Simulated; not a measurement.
# KTaO₃: electron bands

KTaO₃ (space group Pm3̄m, No. 221); a = 3.988 Å. The plot shows bands computed with PBE (a plane-wave cutoff of 420 eV and 6 × 6 × 6 k-points). Dots are the computed points. Zero is the top of the valence band.

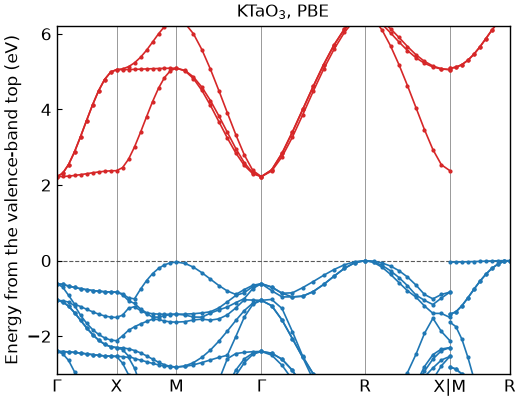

## Read from the plot

1. Where on the path does the valence band peak?
2. Where does the lowest empty state lie?
3. Is the gap on this path direct, and how large is it?

## Answers

1. At R.
2. At Γ.
3. Indirect, 2.22 eV; the smallest vertical gap is 2.83 eV.

Gaps from PBE tend to fall short of measured ones, often by a third or more. No spin–orbit coupling is included, which for Ta changes the bands noticeably.

Cost of the run (SCF and bands, PBE, KTaO3, 5 atoms, k-mesh 6×6×6, cutoff 420 eV): 1 s of wall time on 4 threads of Intel Xeon Platinum 8488C (Sapphire Rapids), shared host.
